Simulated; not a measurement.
# MgBr+ (triplet): trial inputs and their diagnosis at distance Br1–Mg2 = 7.645 Å

2 inputs are run for MgBr+ (triplet) as typed; the log has to tell whether the result can be used and what must change.

Program: an electronic-structure code, Gaussian basis. Level of theory: the settings change from run to run. These are calculated values, not measurements.

47 further runs of the same task are left out: 22 for a known fault of the program, 2 for a mislabelled method, 19 that didn't finish, 4 set aside as unsound or not needed.

## 1. The geometry

The geometry derives from a PBE0/def2-TZVP stationary point (not a proven minimum). One bond is set to the value named and the two fragments are kept rigid. No spin-orbit coupling is included. The filled d shell of Br may be among the frozen orbitals whatever the setting's name suggests; the logs give the count.

2 atoms, charge 1, spin multiplicity 3.

Atoms are counted from 1 here; the program's logs count them from 0.

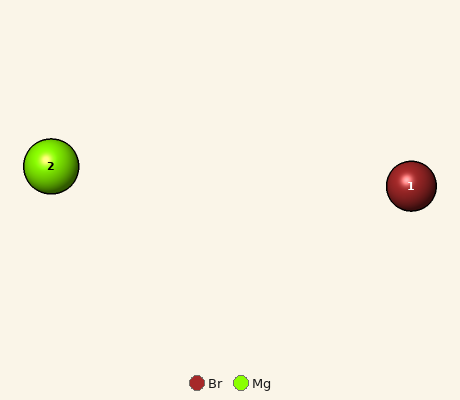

The geometry (bromine red, magnesium green); atoms are numbered from 1 in the order of the file.

## 2. Input 1

in.yaml reads:

```yaml
crystal:
  periodic: [false, false, false]
  atoms:
    - {symbol: Br, position_ang: [0.000000, 0.000000, 0.000000]}
    - {symbol: Mg, position_ang: [0.000000, 0.000000, 7.645000]}
basis:
  gaussian: {orbitals: cc-pVDZ}
total_charge: 1
magnetization: {spin_polarized: false, initial_magnetization: 2}
correlation: {method: fic_mrcisd_q, electrons: outside_noble_gas}
```

Command:

```
dft run in.yaml --threads 1 --pin off --events-out ev --progress --plain --max-ram 2393MiB
```

Standard output:

```text
Error: this correlation method needs an active space: name one as the reference
```

It took 0.03 s on 1 thread of Intel Xeon at 2.50GHz, shared host.

**Diagnosis.** The run was refused. This method needs an active space and has none. To mend it, add an active_space block.

## 3. Input 2

in.yaml reads:

```yaml
crystal:
  periodic: [false, false, false]
  atoms:
    - {symbol: Br, position_ang: [0.000000, 0.000000, 0.000000]}
    - {symbol: Mg, position_ang: [0.000000, 0.000000, 7.645000]}
basis:
  gaussian: {orbitals: def2-SVPD, point_charges: [{charge: 1.00, position_ang: [4.761, -0.846, -0.803]}]}
total_charge: 1
magnetization: {spin_polarized: false, initial_magnetization: 2}
correlation: {active_space: {ras: {orbitals: [3, 2, 38], electrons: 5, max_holes: 2, max_particles: 2}, fixed_orbitals: true}}
output: {forces: true}
```

Same command.

Standard output:

```text
Functional definition: HF
  name "HF"
  cite "Fock, Z. Phys. 61, 126 (1930) doi:10.1007/BF01340294"
  parent pbe
  exchange = exact_x
  correlation = 0
548 factors; integrals over basis functions are off by at most 1.2e-4 eV
mean field evaluation 1: about -75410.8252 eV, gradient 1.6e1 eV
mean field evaluation 2: about -75410.8265 eV, gradient 1.6e1 eV
mean field evaluation 4: about -75411.5444 eV, gradient 4.8e-1 eV
mean field evaluation 8: about -75411.5484 eV, gradient 1.8e-2 eV
mean field evaluation 16: about -75411.4723 eV, gradient 3.7e0 eV
mean field evaluation 32: about -75411.5476 eV, gradient 8.2e-2 eV
mean field evaluation 64: about -75411.5312 eV, gradient 3.0e-1 eV
mean field evaluation 96: about -75411.5443 eV, gradient 1.7e-1 eV
mean field -75411.54840289 eV, -2771.3232880227 hartree, gradient 1.5e-6 eV, S^2 2.000000; 9 other end points of the search recorded, 0 dependent functions left out
reference -75411.54840289 eV, -2771.3232880227 hartree; 24, 22 occupied and 38, 40 virtual orbitals, 548 factors
Error: 5 electrons in 43 orbitals form no window around the highest filled level of the reference
```

Run time: 8.5 s. Hardware: 1 thread of Intel Xeon at 2.50GHz, shared host.

**Diagnosis.** The run stopped with an error. The electron count of the restricted space is wrong. To mend it, count the correlated electrons again.

## 4. How the runs ended

| input | level | ended | cause | time |
| --- | --- | --- | --- | --- |
| 1 | 'fic_mrcisd_q'/cc-pVDZ | refused | this method needs an active space and has none | 0.03 s |
| 2 | CISD/def2-SVPD | stopped by an error | the electron count of the restricted space is wrong | 8.5 s |

1 refused, 1 stopped by an error.
